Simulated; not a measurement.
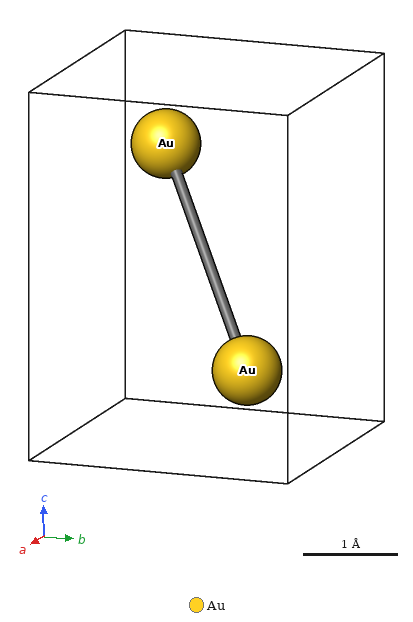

**Figure 1.** The structure as given in the input (ball-and-stick view of the cell of the calculation, seen slightly off an axis).

## Single-point calculation, with input and output: Au

- system: Au (I4/mmm, 2 atoms in the cell)
- method: DFT, PBE, plane waves, PAW, spin-polarised

The structure derives from a Materials Project entry.

## Input
```yaml
crystal:
  lattice:
    - [2.9140837403, -0.0181297706, 0.3742872889]
    - [-0.0315686298, 2.9122011797, 0.3878033253]
    - [-0.5131328428, -0.5341236608, 3.9692198438]
  atoms:
    - { symbol: Au, position: [0.25, 0.25, 0.75], spin: -2.0 }
    - { symbol: Au, position: [0.75, 0.75, 0.25], spin: -4.0 }
basis:
  ecutwfc: 420
kpoints:
  mp_grid: { grid: [14, 14, 10] }
hamiltonian:
  xc: pbe
scf:
  occupations: { method: fermi_dirac, width: 0.2 }
  n_extra_bands: 8
output:
  forces: true
  eigenvalues: true
  stress: true
magnetization:
  spin_polarized: true
```

Run on 1 thread of Intel Xeon (Granite Rapids), 32 GiB of memory available, shared host.

Launched with:
```bash
dft run input.yaml --threads 1 --pin off --max-ram 2560MiB --backend cpu --events-out ev --progress --plain --runs-dir out
```

## What the program printed
```
Warning: 8 symmetry operations that the atoms keep within the bar at which the run's group was sought (crystal.symmetry.tolerance 1.0e-5, or twice it) were not taken beside the 8 unitary ones that the detection took (of a slab, those that keep its plane). If the more symmetric cell is meant, write the vectors of crystal.lattice to more decimals, or, with the positions in fractional coordinates, give it by lengths and angles (which lays the cell in the standard orientation, to which the deck's other Cartesian keys then refer), with the lengths that are meant to be equal typed equal, the angles likewise, and each angle that the symmetry fixes typed at its exact value (of a frozen-density pass: in the run whose state it reads). The detection then takes those 8 too, where the atoms keep them as a group. The lattice (crystal.lattice as typed, or as saved on a frozen-density pass laid at its state's geometry) misses each of them by more than the tolerance, the farthest off changing a squared length by the fraction 8.3e-5. The run does not impose them: its cell is that one, or, where this deck is also told that its lattice was moved onto its group, that cell laid onto the operations that were taken. If the cell is strained on purpose, what lies past the tolerance is rightly left out.
scf.n_extra_bands = 8 over 19 filled bands (N_el = 38.0): the run solves 27 bands
Engine: dft, x86_64-unknown-linux-gnu
Pseudopotentials: kind: paw
Pseudopotential: Au, paw, valence charge 19, recommended cutoff 420 eV (normal), Au.paw
Functional definition: PBE
  parameter kappa = 0.804
  parameter beta = 0.06672455060314922
  exchange = pbe_x(kappa = kappa, mu = beta*pi^2/3)
  correlation = pbe_c(beta = beta)
Crystal: 2 atoms, lattice volume = 34.855 Å³
Basis set: ecut = 420 eV, 673 PW (Γ), exchange–correlation on 40×40×54 points (8 copies of the dense FFT grid, shifted against one another)
Bands: 27, of which v1, the nominal top of the filled ones, is band 19 counted from 1 (18 counted from 0)
Symmetry: 8 space group operations
Space group: Cmmm (ITA 65), of the structure as read, at distance tolerance 3.3e-5 Å
Magnetic group: BNS 65.481 (UNI 579), of the structure as read, at distance tolerance 3.3e-5 Å
k-points: 342 of 1960
Non-local potential: Au, projectors of the file, l = 0: 3, l = 1: 2, l = 2: 2, l = 3: 1
PAW form: soft (Blöchl's): semilocal exchange-correlation on the pseudo side does not see the compensation charge
PAW one-centre angular grid: Au, 590 points (default); XC on 64 Gauss nodes
Initial density: superposition of atomic densities (chi_scale 0.1, normalization cell)
Starting moments: Σ|m| = 6 μB on 2 of 2 sites
Initial wavefunctions: pseudopotential atomic-orbital guess
Functional: x = pbe(κ = 0.804, μ = 0.2195149727645171), c = pbe(β = 0.06672455060314922)
SCF iter   1: F=—  HF=-26296.600287 eV  |F-HF|=—  |Δ(HF+E_count)|=         —  Δρ=2.03e-1 (↑1.50e-1 ↓2.03e-1)  dr2=1.93e0  dr2_m=9.78e0  M=-0.473 μB ∫|m|=0.562 μB  β_m=0.30  ethr=3.10e-3  ⟨swp⟩=5.4  Hψ=72138  notcnv=0
preconditioner: auto → Kerker (q_TF=auto, 2.768 Å⁻¹)  [metal: Δε(μ)=0.013 eV  Ē_g=14.526 eV  σ=0.200 eV  W_gap=0.02  n_scr=14 (ndim 8)  ℏωp=29.5 eV  f_vac=0.000  D(μ)=0.75/eV (n_scr^D=2)]
spin=Collinear: Kerker preconditioning applied to the charge; magnetization (m = ρ↑ − ρ↓) channel mixes plain (no charge-response kernel on spin).
SCF iter   2: F=—  HF=-26297.506568 eV  |F-HF|=—  |Δ(HF+E_count)|=   9.06e-1  Δρ=1.45e-1 (↑1.14e-1 ↓1.45e-1)  dr2=7.89e-1  dr2_m=5.24e0  M=-0.311 μB ∫|m|=0.400 μB  β_m=0.30  ethr=3.10e-3  ⟨swp⟩=1.8  Hψ=26254  notcnv=0  defer=560
SCF iter   3: F=—  HF=-26297.931745 eV  |F-HF|=—  |Δ(HF+E_count)|=   4.25e-1  Δρ=9.48e-2 (↑9.48e-2 ↓9.29e-2)  dr2=2.92e-2  dr2_m=2.80e0  M=-0.200 μB ∫|m|=0.276 μB  β_m=0.30  ethr=2.08e-3  ⟨swp⟩=2.1  Hψ=28334  notcnv=0  defer=571
SCF iter   4: F=—  HF=-26298.285856 eV  |F-HF|=—  |Δ(HF+E_count)|=   3.54e-1  Δρ=6.97e-2 (↑6.97e-2 ↓6.63e-2)  dr2=8.82e-3  dr2_m=1.47e0  M=-0.141 μB ∫|m|=0.206 μB  β_m=0.30  ethr=7.68e-5  ⟨swp⟩=2.2  Hψ=30293  notcnv=0  defer=1059
SCF iter   5: F=—  HF=-26298.473581 eV  |F-HF|=—  |Δ(HF+E_count)|=   1.88e-1  Δρ=4.93e-2 (↑4.91e-2 ↓4.93e-2)  dr2=3.93e-4  dr2_m=7.74e-1  M=-0.100 μB ∫|m|=0.155 μB  β_m=0.30  ethr=2.32e-5  ⟨swp⟩=2.0  Hψ=26649  notcnv=0  defer=1059
SCF iter   6: F=—  HF=-26298.569634 eV  |F-HF|=—  |Δ(HF+E_count)|=   9.61e-2  Δρ=3.58e-2 (↑3.58e-2 ↓3.56e-2)  dr2=1.52e-4  dr2_m=4.08e-1  M=-0.071 μB ∫|m|=0.117 μB  β_m=0.30  ethr=1.03e-6  ⟨swp⟩=2.0  Hψ=27881  notcnv=0  defer=1065
SCF iter   7: F=—  HF=-26298.620241 eV  |F-HF|=—  |Δ(HF+E_count)|=   5.06e-2  Δρ=2.60e-2 (↑2.60e-2 ↓2.59e-2)  dr2=3.65e-5  dr2_m=2.15e-1  M=-0.051 μB ∫|m|=0.088 μB  β_m=0.30  ethr=4.00e-7  ⟨swp⟩=2.0  Hψ=28064  notcnv=0  defer=1065
Mixer restart at iter 7: flushing history
spin-set hold released at iteration 7 (site moments contracting): the magnetisation degrees of freedom join the quasi-Newton model from the next iteration; the mixer history was flushed
SCF iter   8: F=—  HF=-26298.646869 eV  |F-HF|=—  |Δ(HF+E_count)|=   2.66e-2  Δρ=1.89e-2 (↑1.89e-2 ↓1.88e-2)  dr2=2.71e-5  dr2_m=1.13e-1  M=-0.036 μB ∫|m|=0.066 μB  β_m=0.65  ethr=9.60e-8  ⟨swp⟩=2.3  Hψ=30971  notcnv=0  defer=1065
SCF iter   9: F=—  HF=-26298.676719 eV  |F-HF|=—  |Δ(HF+E_count)|=   2.98e-2  Δρ=2.81e-4 (↑2.51e-4 ↓2.81e-4)  dr2=3.38e-6  dr2_m=2.17e-5  M=0.001 μB ∫|m|=0.005 μB  β_m=0.82  ethr=7.13e-8  ⟨swp⟩=3.0  Hψ=38313  notcnv=0  defer=1066
SCF iter  10: F=—  HF=-26298.676711 eV  |F-HF|=—  |Δ(HF+E_count)|=   8.00e-6  Δρ=9.87e-5 (↑9.87e-5 ↓8.58e-5)  dr2=7.16e-7  dr2_m=2.63e-6  M=0.000 μB ∫|m|=0.002 μB  β_m=0.91  ethr=8.90e-9  ⟨swp⟩=2.4  Hψ=32719  notcnv=0  defer=1069
SCF iter  11: F=—  HF=-26298.676717 eV  |F-HF|=—  |Δ(HF+E_count)|=   5.61e-6  Δρ=2.04e-5 (↑1.67e-5 ↓2.04e-5)  dr2=2.87e-7  dr2_m=4.28e-8  M=0.000 μB ∫|m|=0.000 μB  β_m=0.84  ethr=1.88e-9  ⟨swp⟩=2.4  Hψ=30847  notcnv=0  defer=1069
SCF iter  12: F=—  HF=-26298.676717 eV  |F-HF|=—  |Δ(HF+E_count)|=   4.59e-8  Δρ=3.99e-6 (↑3.03e-6 ↓3.99e-6)  dr2=2.21e-8  dr2_m=1.26e-9  M=0.000 μB ∫|m|=0.000 μB  β_m=0.92  ethr=2.63e-10  ⟨swp⟩=7.1  Hψ=79790  notcnv=0
SCF iter  13: F=-26298.676717 eV  HF=-26298.676717 eV  |F-HF|=1.08e-9  |Δ(HF+E_count)|=  4.58e-10  Δρ=1.24e-6 (↑1.14e-6 ↓1.24e-6)  dr2=2.68e-9  dr2_m=2.85e-11  M=-0.000 μB ∫|m|=0.000 μB  ethr=5.82e-11  ⟨swp⟩=3.0  Hψ=41547  notcnv=0
SCF 1 converged in 13 iterations: F = -26298.676717 eV  dr2 = 2.68e-9
  greatest PAW one-centre occupation: 1.000 electrons in one spin orbital (limit 2), on the Au atom at site 0 (counted from 0), in its partial waves of l = 0
```

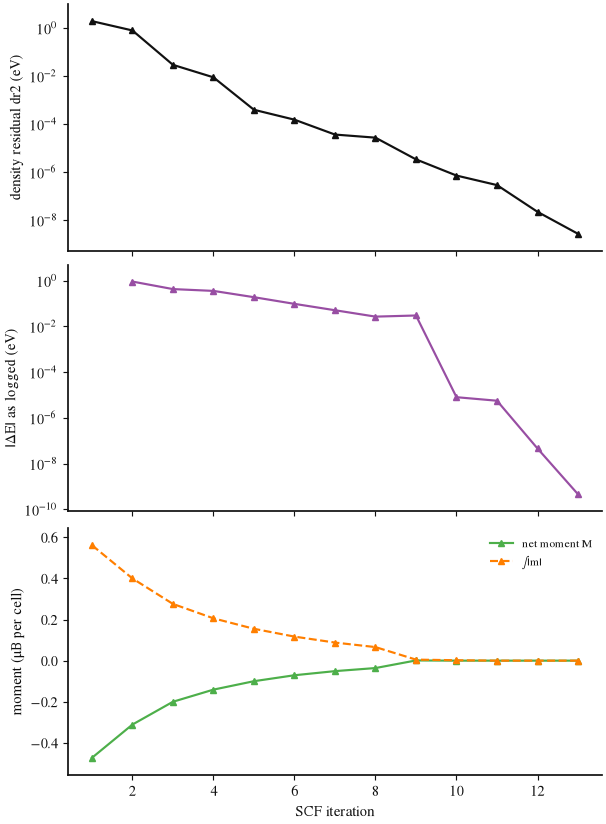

**Figure 2.** Convergence of the self-consistent field: density residual dr2, size of the energy change and magnetic moment against the SCF iteration. The residual falls at every step. The net moment goes from −0.5 to 0.0 μB per cell, and ∫|m| falls to zero.

```
WARN: the starting moments were not kept: the SCF closed with an absolute magnetisation of 5.5e-6 μB, where they sum to 6 μB in size (2 sites). That is at most 0.1 of that sum. Measured as dr2_m measures the in/out step, that magnetisation stands 3.5e-12 eV from none, at or under the dr2_threshold of 1.0e-7 eV: it is no larger than a step whose dr2_m would equal this threshold. The system may hold no moment; this SCF shows only that its start led to no more than that. To try another start: raise the starting moments (crystal.atoms[].spin, magnetization.per_species, magnetization.initial_magnetization, or on a non-collinear deck that types none of these the spinor_matrix: blocks that start its atoms; where the total moment is fixed, keep their sum and leave initial_magnetization as it is; typed ones take the place of any that the run laid by itself, positive ones on a crystal's lanthanoids without a Hubbard term where scf.initial_density.shell_occupations: [] is typed) or, if the notice of its spin-set hold's release reads "site moments contracting" or "site moments show no strong build", lengthen the hold (scf.mixing.spin_hold: { on: { confirm: 4 } }). Each may lead to a state that holds a moment. A second SCF, from the converged charge density, with the starting moments and any scf.initial_density.shell_occupations laid on it anew, would have followed, and was not run: the deck does not ask for one (magnetization.retry_lost_moments is false, the default). To let it run, set magnetization.retry_lost_moments: true and run the deck again, where that key's refused combinations let it; where memory then withholds it, that run's warning says so.
SCF converged after 13 iterations
Magnetization: -0.0000 μB (19.0000 up, 19.0000 down)
Absolute magnetization: 0.0000 μB (∫|ρ↑−ρ↓|, with the PAW one-centre terms)
Spin contamination: 0.0000 ħ² per cell (⟨S²⟩ above its minimum at these occupations)
Per-site moments (μB) at R_I (Å): [(3.996081139524405e-7, 1.1949547175410014), (7.861885539812444e-7, 1.1949547175410014)]
Free energy (F): -26298.676717 eV
Harris-Foulkes:  -26298.676717 eV  (|F-HF|=1.08e-9)
Internal energy: -26298.602212 eV  (E = F + TS)
E sigma→0 (E₀):  -26298.639464 eV
Entropy (-TS):   -0.074505 eV (-37.252 meV/atom)
Fermi energy:    20.050064 eV
--- Per-component energies (eV) ---
  E_band       = -433.136853
  E_kinetic    = 1209.406895
  E_local      = -3474.817112  (includes V_loc(G=0)·N_el)
  E_nonlocal   = 148.570786
  E_hartree    = 1478.578345
  E_xc         = -455.966085
  E_vxc        = -550.411267  (∫ρ·V_xc dr)
  E_paw        = -19413.435821  (= ΣΔE_a)
  E_vpaw       = -723.044699  (= ΣTr[D̂ρ^β])
  E_aug_tail   = 0.002885  (compensation charges beyond the density's cutoff)
  E_ewald      = -5790.942103
  E_smearing   = -0.074505  (= −TS)
  E_closure    = 0.000000  (closes the sum)
  Σ components = -26298.676717   (vs F -26298.676717, Δ=0.00e0)
--- Forces (eV/Å), atoms counted from 1 ---
  atom   1  Au     0.00000000    -0.00000000     0.00000000
  atom   2  Au     0.00000000    -0.00000000     0.00000000
  max |Σ_I F_I| component: 3.31e-29 eV/Å
--- Stress (GPa, compression-positive) ---
        4.657301       0.007489      -0.061127
        0.007489       4.657953      -0.063621
       -0.061127      -0.063621       5.121467
  P = ⅓ Tr σ = 4.8122 GPa (48.122 kbar)
--- Band table (eV; the first three rows and the last of 684) ---
  k-point 0 ↑: bands = ["-85.3410", "-85.3259", "-36.8937", "-36.7838", "-36.7837", "-36.6994", "-36.6986", "-36.6986", "10.3971", "13.1899", "13.4729", "15.3776", "15.3780", "15.6187", "16.7815", "17.0432", "18.0265", "18.3980", "18.3983", "21.4291", "26.0759", "29.6446", "29.6447", "34.5439", "36.6743", "38.2462", "38.2469"]
  k-point 1 ↑: bands = ["-85.3406", "-85.3263", "-36.8891", "-36.7817", "-36.7816", "-36.7043", "-36.7007", "-36.7007", "10.5165", "13.2326", "13.5171", "15.4285", "15.4289", "15.5550", "16.8093", "16.9809", "17.9929", "18.2820", "18.2823", "20.6123", "27.0912", "29.8947", "29.8948", "34.6773", "36.5850", "38.1902", "38.1908"]
  k-point 2 ↑: bands = ["-85.3395", "-85.3274", "-36.8757", "-36.7756", "-36.7756", "-36.7185", "-36.7067", "-36.7067", "10.8683", "13.3407", "13.6470", "15.3743", "15.5803", "15.5806", "16.8053", "16.8907", "17.8965", "17.9676", "17.9678", "19.1089", "29.2041", "30.6067", "30.6069", "35.0588", "36.3560", "37.2696", "37.9176"]
  k-point 341 ↓: bands = ["-85.3274", "-85.3274", "-36.8265", "-36.8265", "-36.8265", "-36.8265", "-36.7820", "-36.7820", "14.2904", "14.2905", "14.9953", "14.9953", "14.9954", "14.9954", "16.8013", "16.8013", "18.2866", "18.2867", "24.3986", "24.3986", "26.3127", "26.3128", "26.3134", "26.3134", "29.1546", "29.1546", "42.6339"]
```

## Results in brief

```csv
quantity,value
outcome,converged
space group (tolerance 0.01 Å),I4/mmm (139)
electrons treated,38
free energy,−26298.6767 eV
Fermi energy,20.050 eV
gap on the k-point mesh,none (metallic)
net moment of the cell,0.00 μB
integrated absolute moment,0.00 μB
pressure,4.81 GPa
largest force (length of the vector),under 0.001 eV/Å
wall time,22 s
peak memory,0.69 GiB
```

Settings chosen away from the usual ones: scf.occupations.method set to fermi_dirac (from gaussian); scf.occupations.width set to 0.2 (from 0.1); magnetization set to {"spin_polarized": true}; scf.n_extra_bands set to 8. These settings are looser than, or depart from, a standard set-up, so the numbers are not reference values for this system. The program warns: near-symmetries of the structure were not used; some starting moments were not kept. Spin–orbit coupling is left out, which matters for Au.
